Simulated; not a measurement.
Al: single-point calculation

System: Al (1 atom in the cell).
Method: DFT, PBE, dispersion d3bj, plane waves, PAW, no spin polarisation.

The structure derives from an entry of the Crystallography Open Database. Some settings of this run were made unusual or wrong on purpose. Figures and captions count atoms from 1; the log counts them from 0 in places.

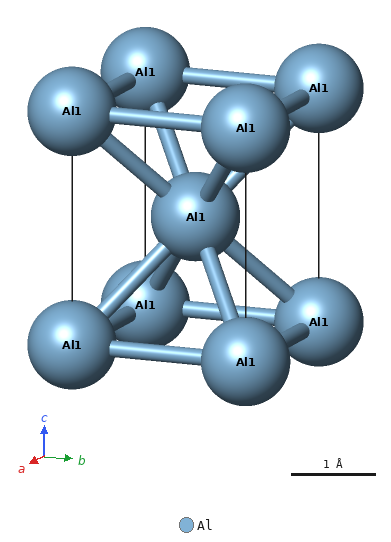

Figure 1. The structure as given in the input (ball-and-stick view of the cell 2 times as large as that of the calculation, set on its symmetry axes, seen slightly off an axis; atoms are numbered from 1 in the order of the input). Near neighbours in the crystal (not all of them lie inside the picture): Al has 12 Al at 2.14 to 2.25 Å.

### Input
```yaml
crystal:
  lattice:
    - [0.0, 1.59309026, 1.43378124]
    - [1.59309026, 0.0, 1.43378124]
    - [1.59309026, 1.59309026, 0.0]
  atoms:
    - { symbol: Al, position: [0.0, 0.0, 0.0] }
basis:
  ecutwfc: 420
kpoints:
  mp_grid: { grid: [26, 26, 26] }
hamiltonian:
  xc: pbe
  dispersion: d3bj
scf:
  occupations: { method: gaussian, width: 0.15 }
  max_iter: 60
output:
  forces: true
  eigenvalues: true
  stress: true
```

Launch command:
```bash
dft run input.yaml --threads 1 --pin off --max-ram 2560MiB --backend cpu --events-out ev --progress --plain --runs-dir out
```

### What the program printed
```
Engine: dft, x86_64-unknown-linux-gnu
Pseudopotentials: kind: paw
Pseudopotential: Al, paw, valence charge 3, recommended cutoff 420 eV (normal), Al.paw
Functional definition: PBE
  parameter kappa = 0.804
  parameter beta = 0.06672455060314922
  exchange = pbe_x(kappa = kappa, mu = beta*pi^2/3)
  correlation = pbe_c(beta = beta)
Crystal: 1 atoms, lattice volume = 7.278 Å³
Basis set: ecut = 420 eV, 153 PW (Γ), exchange–correlation on 30×30×32 points (8 copies of the dense FFT grid, shifted against one another)
Bands: 6, of which v1, the nominal top of the filled ones, is band 2 counted from 1 (1 counted from 0)
Symmetry: 16 space group operations
Space group: I4/mmm (ITA 139), of the structure as read, at distance tolerance 1.9e-5 Å
k-points: 1330 of 17576
Non-local potential: Al, projectors of the file, l = 0: 2, l = 1: 2, l = 2: 1
PAW form: soft (Blöchl's): semilocal exchange-correlation on the pseudo side does not see the compensation charge
PAW one-centre angular grid: Al, 110 points (default); XC on 64 Gauss nodes
Initial density: superposition of atomic densities (neutral atoms: chi_scale 0, normalization atom), corrected by the library's trained network
Initial wavefunctions: pseudopotential atomic-orbital guess
Functional: x = pbe(κ = 0.804, μ = 0.2195149727645171), c = pbe(β = 0.06672455060314922)
SCF iter   1: F=—  HF=-533.238301 eV  |F-HF|=—  |Δ(HF+E_count)|=         —  Δρ=1.27e-2  dr2=6.35e-3  ethr=1.77e-3  ⟨swp⟩=6.0  Hψ=75104  notcnv=0
preconditioner: auto → none  [metal: Δε(μ)=0.014 eV  Ē_g=22.336 eV  σ=0.150 eV  W_gap=0.05  n_scr=0 (ndim 8)  ℏωp=23.8 eV  f_vac=0.000  D(μ)=0.24/eV (n_scr^D=0)]
SCF iter   2: F=—  HF=-533.233491 eV  |F-HF|=—  |Δ(HF+E_count)|=   4.81e-3  Δρ=5.84e-3  dr2=1.30e-3  ethr=2.12e-4  ⟨swp⟩=1.2  Hψ=18867  notcnv=0  defer=23
SCF iter   3: F=—  HF=-533.232151 eV  |F-HF|=—  |Δ(HF+E_count)|=   1.34e-3  Δρ=1.53e-4  dr2=8.02e-7  ethr=4.33e-5  ⟨swp⟩=1.9  Hψ=9084  notcnv=0  defer=23
SCF iter   4: F=—  HF=-533.232100 eV  |F-HF|=—  |Δ(HF+E_count)|=   5.09e-5  Δρ=5.75e-6  dr2=1.01e-9  ethr=2.67e-8  ⟨swp⟩=2.3  Hψ=9698  notcnv=0  defer=23
iter 5 did not close the SCF: its close was put off for the readings that it lacked (scf_convergence_deferred on its scf_iter line)
SCF iter   5: F=-533.232100 eV  HF=-533.232100 eV  |F-HF|=2.73e-12  |Δ(HF+E_count)|=  4.12e-10  Δρ=6.66e-7  dr2=9.55e-12  ethr=3.36e-11  ⟨swp⟩=2.2  Hψ=9887  notcnv=0  defer=23
SCF iter   6: F=-533.232100 eV  HF=-533.232100 eV  |F-HF|=1.14e-13  |Δ(HF+E_count)|=  1.02e-12  Δρ=3.51e-8  dr2=4.49e-14  ethr=1.00e-12  ⟨swp⟩=3.7  Hψ=46161  notcnv=0
SCF 1 converged in 6 iterations: F = -533.232100 eV  dr2 = 4.49e-14
  greatest PAW one-centre occupation: 0.626 electrons in one spin orbital (limit 2), on the Al atom at site 0 (counted from 0), in its partial waves of l = 0
```

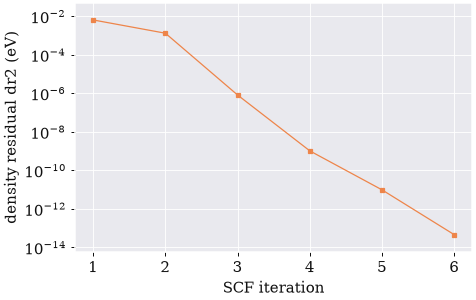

Figure 2. Convergence of the self-consistent field: density residual dr2 against the SCF iteration. The residual falls at every step.

```
SCF converged after 6 iterations
Free energy (F): -533.232100 eV
Harris-Foulkes:  -533.232100 eV  (|F-HF|=1.14e-13)
Internal energy: -533.229401 eV  (E = F + TS)
E sigma→0 (E₀):  -533.230751 eV
Entropy (-TS):   -0.002698 eV (-2.698 meV/atom)
Fermi energy:    19.476925 eV
--- Per-component energies (eV) ---
  E_band       = 38.046658
  E_kinetic    = 41.263440
  E_local      = 22.829087  (includes V_loc(G=0)·N_el)
  E_nonlocal   = 15.983873
  E_hartree    = 0.641126
  E_xc         = -46.276044
  E_vxc        = -37.194465  (∫ρ·V_xc dr)
  E_paw        = -470.320488  (= ΣΔE_a)
  E_vpaw       = -6.117525  (= ΣTr[D̂ρ^β])
  E_aug_tail   = -0.000004  (compensation charges beyond the density's cutoff)
  E_ewald      = -96.569266
  E_disp       = -0.781126  (pairwise vdW)
  E_smearing   = -0.002698  (= −TS)
  E_closure    = 0.000000  (closes the sum)
  Σ components = -533.232100   (vs F -533.232100, Δ=0.00e0)
--- Forces (eV/Å), atoms counted from 1 ---
  atom   1  Al     0.00000000     0.00000000     0.00000000
  max |Σ_I F_I| component: 1.23e-32 eV/Å
--- Stress (GPa, compression-positive) ---
      326.160972       0.000000       0.000000
        0.000000     326.160972       0.000000
        0.000000       0.000000     327.832480
  P = ⅓ Tr σ = 326.7181 GPa (3267.181 kbar)
--- Band table (eV; the first three rows and the last of 1330) ---
  k-point 0: bands = ["1.9756", "37.3863", "37.3863", "39.0872", "44.2422", "46.1863"]
  k-point 1: bands = ["2.0449", "36.7919", "37.3384", "38.7812", "44.8900", "45.7006"]
  k-point 2: bands = ["2.2525", "35.0911", "37.1940", "38.5682", "44.8756", "45.3086"]
  k-point 1329: bands = ["17.5520", "17.9041", "23.3328", "29.0318", "29.0318", "41.5300"]
```

### What the run reported

- outcome: converged
- space group (tolerance 0.01 Å): I4/mmm (139)
- electrons treated: 3
- free energy: −533.2321 eV
- Fermi energy: 19.477 eV
- gap on the k-point mesh: none (metallic)
- pressure: 326.72 GPa
- largest force (length of the vector): under 0.001 eV/Å
- hardware: 1 thread of AMD EPYC (Zen 5), 64 GiB of memory available, shared host
- wall time: 2 s
- peak memory: 0.42 GiB

### What went wrong

The input was spoiled on purpose: a lattice far too small (`crystal.lattice`). The atoms are squeezed together and the pressure is enormous. The program still converged, but the numbers can't be taken as results for the intended system.
